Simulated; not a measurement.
# The substitutional impurity Be_K in KCl (Fm-3m) at charge +1

One charge state (+1) of a substitutional impurity in KCl (Fm-3m), run in a cell of 54 host atoms with 1 K taken out and 1 Be put in.

Program: an electronic-structure code. Level of theory: plane-wave PAW DFT, PBEsol; relaxation and single points of a defect supercell at fixed charge in a uniform background. Results are calculated unless marked as measured.

**1. The starting structure**

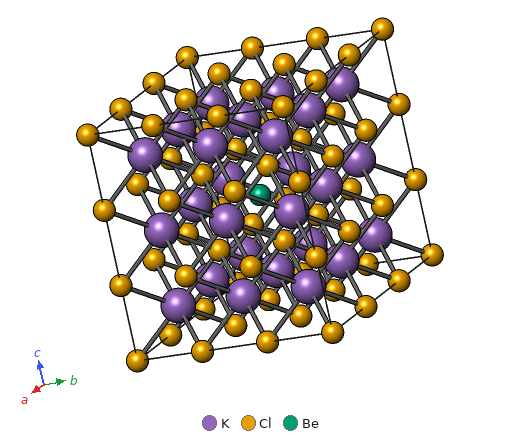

The starting structure, seen slightly off an axis (potassium purple, chlorine orange, beryllium teal). Bonds to atoms that aren't drawn are left out. Some periodic images of atoms are drawn too.

The cell holds 54 atoms: 26 K, 27 Cl and 1 Be. Its edges and angles: a = 13.243 Å, b = 13.243 Å, c = 13.243 Å, α = 60.0°, β = 60.0°, γ = 60.0°. It derives from KCl (space group Fm-3m). Nearest the centre at fractional (0.667, 0.667, 0.333): Be51 at 0.00 Å, Cl28 at 3.12 Å, Cl44 at 3.12 Å, Cl32 at 3.12 Å, Cl34 at 3.12 Å, Cl46 at 3.12 Å, Cl50 at 3.12 Å, K13 at 4.41 Å. The cell carries charge +1.

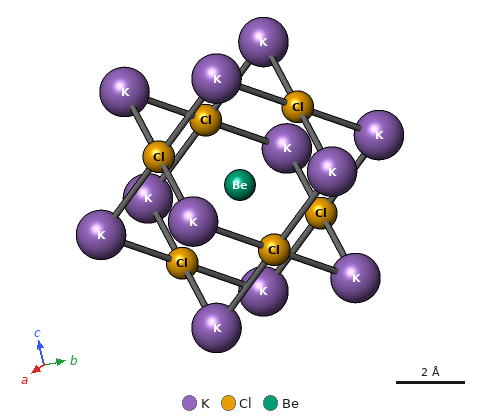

The atoms within 5 Å of the centre.

Screening for the image-charge correction: ε∞ = 2.38, ε0 = 5.25, from a response run on this crystal (DFPT, PBEsol) at that run's own cell.

The cell's shortest repeat is 13.2 Å.

**2. Geometry, PBEsol**

Random displacements of about 0.05 Å break the site symmetry at the start, so that the relaxation can reach a distorted minimum if there is one. Forces are taken at one point at (¼, ¼, ¼). The cell holds 1 electron fewer than the neutral one, with a uniform background that keeps it neutral on the whole.

qp1.relax/input.yaml

```yaml
crystal:
  lattice:
    - [0.0, 9.36444517, 9.36444517]
    - [9.36444517, 0.0, 9.36444517]
    - [9.36444517, 9.36444517, 0.0]
  atoms:
    - { symbol: K, position: [0.0, 0.0, 0.0] }
    - { symbol: Cl, position: [0.16666667, 0.16666667, 0.16666667] }
    - { symbol: K, position: [0.0, 0.0, 0.33333333] }
    - { symbol: Cl, position: [0.16666667, 0.16666667, 0.5] }
    - { symbol: K, position: [0.0, 0.0, 0.66666667] }
    - { symbol: Cl, position: [0.16666667, 0.16666667, 0.83333333] }
    - { symbol: K, position: [0.0, 0.33333333, 0.0] }
    - { symbol: Cl, position: [0.16666667, 0.5, 0.16666667] }
    - { symbol: K, position: [0.0, 0.33333333, 0.33333333] }
    - { symbol: Cl, position: [0.16666667, 0.5, 0.5] }
    - { symbol: K, position: [0.0, 0.33333333, 0.66666667] }
    - { symbol: Cl, position: [0.16666667, 0.5, 0.83333333] }
    - { symbol: K, position: [0.0, 0.66666667, 0.0] }
    - { symbol: Cl, position: [0.16666667, 0.83333333, 0.16666667] }
    - { symbol: K, position: [0.0, 0.66666667, 0.33333333] }
    - { symbol: Cl, position: [0.16666667, 0.83333333, 0.5] }
    - { symbol: K, position: [0.0, 0.66666667, 0.66666667] }
    - { symbol: Cl, position: [0.16666667, 0.83333333, 0.83333333] }
    - { symbol: K, position: [0.33333333, 0.0, 0.0] }
    - { symbol: Cl, position: [0.5, 0.16666667, 0.16666667] }
    - { symbol: K, position: [0.33333333, 0.0, 0.33333333] }
    - { symbol: Cl, position: [0.5, 0.16666667, 0.5] }
    - { symbol: K, position: [0.33333333, 0.0, 0.66666667] }
    - { symbol: Cl, position: [0.5, 0.16666667, 0.83333333] }
    - { symbol: K, position: [0.33333333, 0.33333333, 0.0] }
    - { symbol: Cl, position: [0.5, 0.5, 0.16666667] }
    - { symbol: K, position: [0.33333333, 0.33333333, 0.33333333] }
    - { symbol: Cl, position: [0.5, 0.5, 0.5] }
    - { symbol: K, position: [0.33333333, 0.33333333, 0.66666667] }
    - { symbol: Cl, position: [0.5, 0.5, 0.83333333] }
    - { symbol: K, position: [0.33333333, 0.66666667, 0.0] }
    - { symbol: Cl, position: [0.5, 0.83333333, 0.16666667] }
    - { symbol: K, position: [0.33333333, 0.66666667, 0.33333333] }
    - { symbol: Cl, position: [0.5, 0.83333333, 0.5] }
    - { symbol: K, position: [0.33333333, 0.66666667, 0.66666667] }
    - { symbol: Cl, position: [0.5, 0.83333333, 0.83333333] }
    - { symbol: K, position: [0.66666667, 0.0, 0.0] }
    - { symbol: Cl, position: [0.83333333, 0.16666667, 0.16666667] }
    - { symbol: K, position: [0.66666667, 0.0, 0.33333333] }
    - { symbol: Cl, position: [0.83333333, 0.16666667, 0.5] }
    - { symbol: K, position: [0.66666667, 0.0, 0.66666667] }
    - { symbol: Cl, position: [0.83333333, 0.16666667, 0.83333333] }
    - { symbol: K, position: [0.66666667, 0.33333333, 0.0] }
    - { symbol: Cl, position: [0.83333333, 0.5, 0.16666667] }
    - { symbol: K, position: [0.66666667, 0.33333333, 0.33333333] }
    - { symbol: Cl, position: [0.83333333, 0.5, 0.5] }
    - { symbol: K, position: [0.66666667, 0.33333333, 0.66666667] }
    - { symbol: Cl, position: [0.83333333, 0.5, 0.83333333] }
    - { symbol: K, position: [0.66666667, 0.66666667, 0.0] }
    - { symbol: Cl, position: [0.83333333, 0.83333333, 0.16666667] }
    - { symbol: Be, position: [0.66666667, 0.66666667, 0.33333333] }
    - { symbol: Cl, position: [0.83333333, 0.83333333, 0.5] }
    - { symbol: K, position: [0.66666667, 0.66666667, 0.66666667] }
    - { symbol: Cl, position: [0.83333333, 0.83333333, 0.83333333] }
  host:
    repeats: [3, 3, 3]
    atoms:
      - { symbol: K, position: [0.0, 0.0, 0.0] }
      - { symbol: Cl, position: [0.5, 0.5, 0.5] }
total_charge: 1
basis:
  ecutwfc: 420
  xc_grid: 2
hamiltonian:
  xc: pbesol
kpoints:
  mp_grid: { grid: [1, 1, 1], shift: [0.25, 0.25, 0.25] }
scf:
  occupations: { method: fixed }
  max_iter: 100
output:
  forces: true
  charged_corrections:
    epsilon: 2.38
    static_epsilon: 5.25
    defect_position: [0.666667, 0.666667, 0.333333]
relax:
  f_tol: 0.02
  max_steps: 80
  random_displacement: { amplitude: 0.05, seed: 7317 }
checkpoint:
  write: "../qp1.relax.run"
  compress: false
  write_wavefunctions: true
  write_every: 100000
```

Launch:

```bash
> dft run input.yaml --threads 4 --pin off --max-ram 7536MiB --backend cpu --events-out ev --progress --plain --runs-dir out
```

Numbers of over 12 decimals in the logs are rounded to 6 here.

Output:

```text
[... repeated set-up lines and file paths are left out, and long positions are rounded to six places ...]
Engine: dft, aarch64-unknown-linux-gnu
Pseudopotentials: kind: paw
Pseudopotential: K, paw, valence charge 9, recommended cutoff 420 eV (normal), K.paw
Pseudopotential: Cl, paw, valence charge 7, recommended cutoff 420 eV (normal), Cl.paw
Pseudopotential: Be, paw, valence charge 2, recommended cutoff 420 eV (normal), Be.paw
Functional definition: PBEsol
  exchange = pbesol_x
  correlation = pbesol_c
Crystal: 54 atoms, lattice volume = 1642.389 Å³
Basis set: ecut = 420 eV, 32143 PW (Γ), exchange–correlation on 180×180×180 points (8 copies of the dense FFT grid, shifted against one another)
Bands: 266, of which v1, the nominal top of the filled ones, is band 212 counted from 1 (211 counted from 0)
Symmetry: 1 space group operations
k-points: 1
Non-local potential: K, projectors of the file, l = 0: 3, l = 1: 2, l = 2: 2
Non-local potential: Cl, projectors of the file, l = 0: 2, l = 1: 2, l = 2: 2
Non-local potential: Be, projectors of the file, l = 0: 2, l = 1: 2, l = 2: 1
PAW form: soft (Blöchl's): semilocal exchange-correlation on the pseudo side does not see the compensation charge
PAW frozen core: K, regenerated for the run's functional, and the local potential with it (the file was generated under x = pbe(κ = 0.804, μ = 0.219515), c = pbe(β = 0.066725))
PAW frozen core: Cl, regenerated for the run's functional, and the local potential with it (the file was generated under x = pbe(κ = 0.804, μ = 0.219515), c = pbe(β = 0.066725))
PAW frozen core: Be, regenerated for the run's functional, and the local potential with it (the file was generated under x = pbe(κ = 0.804, μ = 0.219515), c = pbe(β = 0.066725))
PAW one-centre angular grid: K, 110 points (default); XC on 64 Gauss nodes
PAW one-centre angular grid: Cl, 110 points (default); XC on 64 Gauss nodes
PAW one-centre angular grid: Be, 110 points (default); XC on 64 Gauss nodes
Initial density: superposition of atomic densities (neutral atoms scaled as one to the charged cell's electrons: chi_scale 0, normalization atom), corrected by the library's trained network
Initial wavefunctions: pseudopotential atomic-orbital guess
Functional: x = pbesol(κ = 0.804, μ = 0.123457), c = pbesol(β = 0.046)
SCF iter   1: F=—  HF=-68251.771517 eV  |F-HF|=—  |Δ(HF+E_count)|=         —  Δρ=5.22e-3  dr2=2.86e0  ethr=1.77e-3  ⟨swp⟩=5.0  Hψ=768  notcnv=0  defer=50
preconditioner: auto → Resta (q_TF=auto, 2.177 Å⁻¹)  ε∞=2.5  [insulator: Δε(μ)=2.826 eV  Ē_g=14.218 eV  n_scr=282 (ndim 8)  ℏωp=17.7 eV  f_vac=0.078  ε∞_Penn≈2.5]
SCF iter   2: F=—  HF=-68250.933381 eV  |F-HF|=—  |Δ(HF+E_count)|=   8.38e-1  Δρ=2.78e-3  dr2=4.94e-1  ethr=6.75e-4  ⟨swp⟩=4.0  Hψ=374  notcnv=0  defer=51
SCF iter   3: F=—  HF=-68250.740664 eV  |F-HF|=—  |Δ(HF+E_count)|=   1.93e-1  Δρ=1.14e-3  dr2=4.40e-2  ethr=1.16e-4  ⟨swp⟩=4.0  Hψ=477  notcnv=0  defer=52
SCF iter   4: F=—  HF=-68250.727945 eV  |F-HF|=—  |Δ(HF+E_count)|=   1.27e-2  Δρ=3.35e-4  dr2=5.40e-3  ethr=1.04e-5  ⟨swp⟩=3.0  Hψ=407  notcnv=0  defer=52
SCF iter   5: F=—  HF=-68250.724602 eV  |F-HF|=—  |Δ(HF+E_count)|=   3.34e-3  Δρ=1.36e-4  dr2=4.75e-4  ethr=1.27e-6  ⟨swp⟩=2.0  Hψ=454  notcnv=0  defer=52
SCF iter   6: F=—  HF=-68250.724683 eV  |F-HF|=—  |Δ(HF+E_count)|=   8.08e-5  Δρ=3.49e-5  dr2=2.40e-5  ethr=1.12e-7  ⟨swp⟩=2.0  Hψ=378  notcnv=0  defer=52
SCF iter   7: F=-68250.724717 eV  HF=-68250.724717 eV  |F-HF|=5.68e-7  |Δ(HF+E_count)|=   3.39e-5  Δρ=8.37e-6  dr2=1.94e-6  ethr=2.36e-9  ⟨swp⟩=4.0  Hψ=774  notcnv=0
SCF 1 converged in 7 iterations: F = -68250.724717 eV  dr2 = 1.94e-6
  greatest PAW one-centre occupation: 0.987 electrons in one spin orbital (limit 2), on the K atom at site 36 (counted from 0), in its partial waves of l = 0
relax step   1: F+E_penalty+E_count = -68250.72471724 eV  Δ(F+E_penalty+E_count) = +0.000e0 eV  max|allowed force component| = 1.289e0 eV/Å  Δτ_max = 0.0000 Å  (7 SCF iters, dr2 threshold 1.00e-5 eV, accepted)
[... the SCF cycles and remarks between the steps are left out from here to the last step ...]
relax step   2: F+E_penalty+E_count = -68252.10466798 eV  Δ(F+E_penalty+E_count) = -1.380e0 eV  max|allowed force component| = 1.199e0 eV/Å  Δτ_max = 0.1949 Å  (5 SCF iters, dr2 threshold 1.00e-4 eV, accepted)
relax step   3: F+E_penalty+E_count = -68253.21057273 eV  Δ(F+E_penalty+E_count) = -1.106e0 eV  max|allowed force component| = 1.172e0 eV/Å  Δτ_max = 0.1936 Å  (4 SCF iters, dr2 threshold 8.99e-5 eV, accepted)
relax step   4: F+E_penalty+E_count = -68254.08943884 eV  Δ(F+E_penalty+E_count) = -8.789e-1 eV  max|allowed force component| = 1.008e0 eV/Å  Δτ_max = 0.1950 Å  (4 SCF iters, dr2 threshold 1.00e-4 eV, accepted)
relax step   5: F+E_penalty+E_count = -68254.65115615 eV  Δ(F+E_penalty+E_count) = -5.617e-1 eV  max|allowed force component| = 3.932e-1 eV/Å  Δτ_max = 0.1950 Å  (5 SCF iters, dr2 threshold 1.00e-4 eV, accepted)
relax step   6: F+E_penalty+E_count = -68254.85106839 eV  Δ(F+E_penalty+E_count) = -1.999e-1 eV  max|allowed force component| = 5.131e-1 eV/Å  Δτ_max = 0.1950 Å  (5 SCF iters, dr2 threshold 2.35e-5 eV, accepted)
relax step   7: F+E_penalty+E_count = -68255.08736137 eV  Δ(F+E_penalty+E_count) = -2.363e-1 eV  max|allowed force component| = 5.357e-1 eV/Å  Δτ_max = 0.1924 Å  (5 SCF iters, dr2 threshold 4.01e-5 eV, accepted)
relax step   8: F+E_penalty+E_count = -68255.39012080 eV  Δ(F+E_penalty+E_count) = -3.028e-1 eV  max|allowed force component| = 5.121e-1 eV/Å  Δτ_max = 0.1969 Å  (5 SCF iters, dr2 threshold 1.00e-4 eV, accepted)
relax step   9: F+E_penalty+E_count = -68255.58778219 eV  Δ(F+E_penalty+E_count) = -1.977e-1 eV  max|allowed force component| = 2.787e-1 eV/Å  Δτ_max = 0.2000 Å  (5 SCF iters, dr2 threshold 1.00e-4 eV, accepted)
relax step  10: F+E_penalty+E_count = -68255.68345797 eV  Δ(F+E_penalty+E_count) = -9.568e-2 eV  max|allowed force component| = 9.682e-2 eV/Å  Δτ_max = 0.1901 Å  (5 SCF iters, dr2 threshold 2.30e-5 eV, accepted)
relax step  11: F+E_penalty+E_count = -68255.68367647 eV  Δ(F+E_penalty+E_count) = -2.185e-4 eV  max|allowed force component| = 1.314e-1 eV/Å  Δτ_max = 0.2000 Å  (6 SCF iters, dr2 threshold 1.13e-6 eV, accepted)
relax step  12: F+E_penalty+E_count = -68255.71780865 eV  Δ(F+E_penalty+E_count) = -3.413e-2 eV  max|allowed force component| = 3.683e-2 eV/Å  Δτ_max = 0.1211 Å  (5 SCF iters, dr2 threshold 2.08e-6 eV, accepted)
SCF iter   1: F=—  HF=-68255.722063 eV  |F-HF|=—  |Δ(HF+E_count)|=         —  Δρ=2.98e-4  dr2=2.01e-3  ethr=4.72e-6  ⟨swp⟩=5.0  Hψ=588  notcnv=0  defer=52
SCF iter   2: F=—  HF=-68255.721470 eV  |F-HF|=—  |Δ(HF+E_count)|=   5.93e-4  Δρ=1.05e-4  dr2=1.81e-4  ethr=4.74e-7  ⟨swp⟩=2.0  Hψ=431  notcnv=0  defer=52
SCF iter   3: F=—  HF=-68255.721453 eV  |F-HF|=—  |Δ(HF+E_count)|=   1.66e-5  Δρ=3.45e-5  dr2=1.31e-5  ethr=4.27e-8  ⟨swp⟩=2.0  Hψ=380  notcnv=0  defer=48
SCF iter   4: F=—  HF=-68255.718517 eV  |F-HF|=—  |Δ(HF+E_count)|=   2.94e-3  Δρ=3.60e-6  dr2=3.72e-7  ethr=3.08e-9  ⟨swp⟩=2.0  Hψ=419  notcnv=0  defer=47
SCF iter   5: F=-68255.718517 eV  HF=-68255.718517 eV  |F-HF|=1.35e-8  |Δ(HF+E_count)|=   2.75e-7  Δρ=1.38e-6  dr2=4.64e-8  ethr=2.36e-11  ⟨swp⟩=4.0  Hψ=775  notcnv=0
SCF 13 converged in 5 iterations: F = -68255.718517 eV  dr2 = 4.64e-8
relax step  13: F+E_penalty+E_count = -68255.71851735 eV  Δ(F+E_penalty+E_count) = -7.087e-4 eV  max|allowed force component| = 8.437e-3 eV/Å  Δτ_max = 0.0121 Å  (5 SCF iters, accepted)
NSCF: frozen V_eff on 1 k-points
the band table was solved once a step of the walk had ended and its energy, with any forces and stress, was formed, with the checks that follow a solve (1268 applications of the Hamiltonian). They found nothing against the state; [...]
SCF converged after 5 iterations
Free energy (F): -68255.718517 eV
Harris-Foulkes:  -68255.718517 eV  (|F-HF|=1.35e-8)
Internal energy: -68255.718517 eV  (E = F + TS)
E sigma→0 (E₀):  -68255.718517 eV
Fermi energy:    1.166782 eV
--- Per-component energies (eV) ---
  E_band       = -3424.845538
  E_kinetic    = 10972.509226
  E_local      = -22139.957249  (includes V_loc(G=0)·N_el)
  E_nonlocal   = 1135.297334
  E_hartree    = 7430.727800
  E_xc         = -6357.809490
  E_vxc        = -7561.539000  (∫ρ·V_xc dr)
  E_paw        = -37193.028779  (= ΣΔE_a)
  E_vpaw       = -692.613097  (= ΣTr[D̂ρ^β])
  E_aug_tail   = 0.002427  (compensation charges beyond the density's cutoff)
  E_ewald      = -22108.392000
  E_core_change = 4.932212  (= ΣΔE_core)
  E_smearing   = -0.000000  (= −TS)
  E_closure    = 0.000000  (closes the sum)
  E_deformation_potential = 10.006423  (in the stress; not in F)
  Σ components = -68255.718517   (vs F -68255.718517, Δ=0.00e0)
--- Forces (eV/Å), atoms counted from 1 ---
  atom   1  K     -0.00042192     0.00043378    -0.00053767
  atom   2  Cl    -0.00042269     0.00093106    -0.00000304
  [... 12 atoms left out ...]
  atom  15  K     -0.00056831    -0.00028924    -0.00060072
  [... 12 atoms left out ...]
  atom  28  Cl     0.00192068    -0.00207862    -0.00206664
  [... 3 atoms left out ...]
  atom  32  Cl    -0.00036344    -0.00084217    -0.00000136
  atom  33  K      0.00074571    -0.00013113     0.00039122
  atom  34  Cl     0.00073371     0.00026913     0.00007052
  [... 9 atoms left out ...]
  atom  44  Cl     0.00189365    -0.00019696     0.00007798
  [... 1 atom left out ...]
  atom  46  Cl     0.00016671    -0.00239974     0.00003135
  atom  47  K     -0.00058465    -0.00047380     0.00056214
  [... 2 atoms left out ...]
  atom  50  Cl     0.00203136    -0.00217238     0.00227118
  atom  51  Be    -0.00705967     0.00764673    -0.00029937
  [... 3 atoms left out ...]
  max |Σ_I F_I| component: 1.21e-4 eV/Å
--- Charged-cell corrections in eV (Makov–Payne, q = +1.000 e, ε = 5.250) ---
  F (periodic)     = -68255.718517  (uncorrected; the corrections below are reported, never added to it)
  E_corr1          = +0.335720  (monopole, q²α_M/2εL)
  F Makov-Payne    = -68255.382798  (F + E_corr1; no measured alignment; for a localised charge, not one spread in a band: unchecked)
  no potential alignment in this run, which stands beside a crystal: run the host's input off dft write-host-input, and read the two finished runs by dft place-levels (neither reads a slab, a wire or a sheet, whose cell leaves a vacuum)
--- Band table (eV) ---
  k-point 0: bands = ["-26.3511", "-26.3489", "-26.3226", "-26.3223", [... 258 left out ...] "9.3811", "9.4128", "9.5176", "9.5732"]
--- Relaxed structure (13 steps of the walk, 13 accepted, 0 SCFs on fresh bases) ---
  F+E_penalty+E_count = -68255.71851735 eV   max|allowed force component| = 8.437e-3 eV/Å
  atoms:
    - { symbol: K, position: [0.000460, 0.011930, -0.006202] }
    - { symbol: Cl, position: [0.167395, 0.165489, 0.161000] }
    [... 12 atoms left out ...]
    - { symbol: K, position: [0.001401, 0.664440, 0.331972] }
    [... 12 atoms left out ...]
    - { symbol: Cl, position: [0.574648, 0.566068, 0.429688] }
    [... 3 atoms left out ...]
    - { symbol: Cl, position: [0.485197, 0.847661, 0.150936] }
    - { symbol: K, position: [0.334056, 0.677953, 0.322246] }
    - { symbol: Cl, position: [0.485213, 0.847716, 0.516081] }
    [... 9 atoms left out ...]
    - { symbol: Cl, position: [0.829810, 0.503063, 0.202397] }
    [... 1 atom left out ...]
    - { symbol: Cl, position: [0.829854, 0.503054, 0.464646] }
    - { symbol: K, position: [0.668487, 0.331469, 0.664929] }
    [... 2 atoms left out ...]
    - { symbol: Cl, position: [0.766830, 0.758244, 0.237384] }
    - { symbol: Be, position: [0.741670, 0.591224, 0.333520] }
    [... 3 atoms left out ...]
```

Run time: 3.2 min. Hardware: 4 threads of Arm Neoverse V1, shared host; peak memory 2.7 GiB.

Relaxation path:

| step | energy less that of the first step (eV) | largest force component (eV/Å) |
| --- | --- | --- |
| 1 | 0.0000 | 1.2886 |
| 2 | -1.3800 | 1.1990 |
| 3 | -2.4859 | 1.1717 |
| 4 | -3.3647 | 1.0077 |
| 5 | -3.9264 | 0.3932 |
| 6 | -4.1264 | 0.5131 |
| 7 | -4.3626 | 0.5357 |
| 8 | -4.6654 | 0.5121 |
| 9 | -4.8631 | 0.2787 |
| 10 | -4.9587 | 0.0968 |
| 11 | -4.9590 | 0.1314 |
| 12 | -4.9931 | 0.0368 |
| 13 | -4.9938 | 0.0084 |

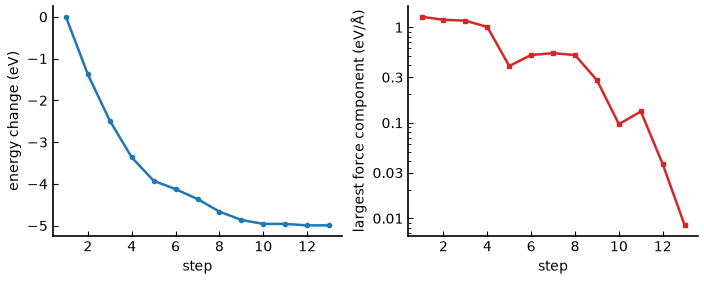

Energy and largest force along the relaxation.

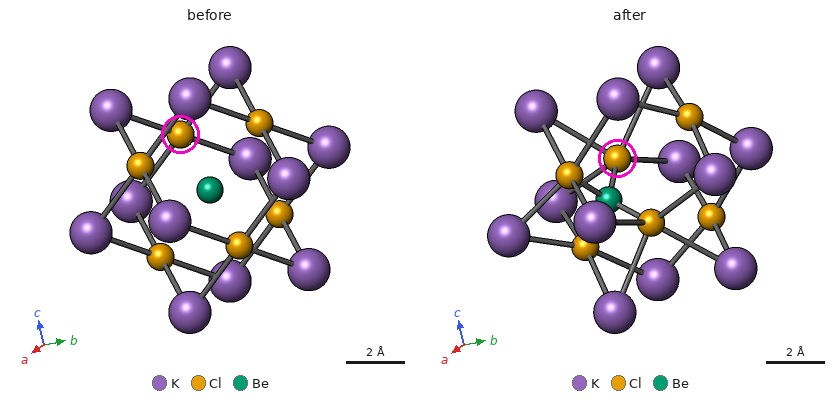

Before and after: the atoms that start within 5 Å of the centre. Cl28, which moves most, is ringed if it is among them.

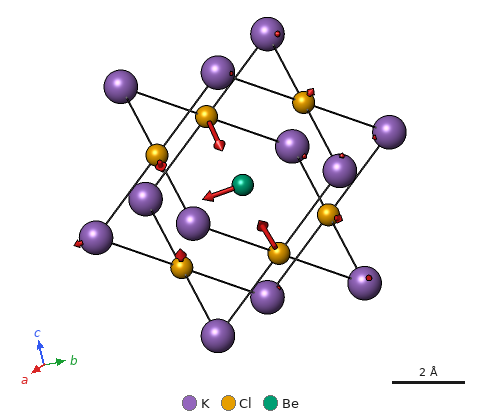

Displacements in the relaxation from the typed sites near the centre, scaled, the mean shift taken out; the longest in the cell stands for 1.32 Å.

The atoms that moved most (Å, from the sites as typed, ahead of the random displacement, the mean shift of all atoms taken out):

| atom | dx | dy | dz | length |
| --- | --- | --- | --- | --- |
| Cl28 | -0.037 | 0.038 | 1.322 | 1.323 |
| Cl50 | -0.038 | 0.037 | -1.322 | 1.323 |
| Be51 | -0.702 | 0.702 | 0.000 | 0.993 |
| Cl44 | 0.366 | 0.299 | 0.000 | 0.473 |
| Cl46 | -0.300 | -0.366 | 0.000 | 0.473 |
| K9 | -0.204 | 0.204 | 0.000 | 0.289 |
| Cl34 | 0.288 | 0.010 | 0.000 | 0.288 |
| Cl32 | -0.010 | -0.288 | 0.000 | 0.288 |

The largest force component ends at 0.0084 eV/Å, within the tolerance of 0.02 eV/Å. The energy fell by 4.99 eV, counted from the randomly displaced start.

Neighbours of Be51 at the end:

| atom | distance (Å) |
| --- | --- |
| Cl50 | 2.030 |
| Cl28 | 2.030 |
| Cl44 | 2.093 |
| Cl46 | 2.093 |
| K9 | 3.711 |
| K13 | 4.002 |
| K45 | 4.002 |
| K15 | 4.002 |
| K47 | 4.002 |

(Part 1 of 2 ends here.)

[Logs are printed without paths, hosts, clocks, repeated set-up lines and the standing remarks that a program may print on its own settings, such as how far it seeks lower states.]

[Hosts, paths, dates, database ids (printed as entryN), source tags and the programs' standing remarks are cut or masked in the printed files.]

[A defect's name tells the site on which it was built; relaxed atoms can leave that site.]

[For some hosts the program warned that the k-mesh of the response run may be too coarse for force constants and the static dielectric constant; such warnings are not shown here.]
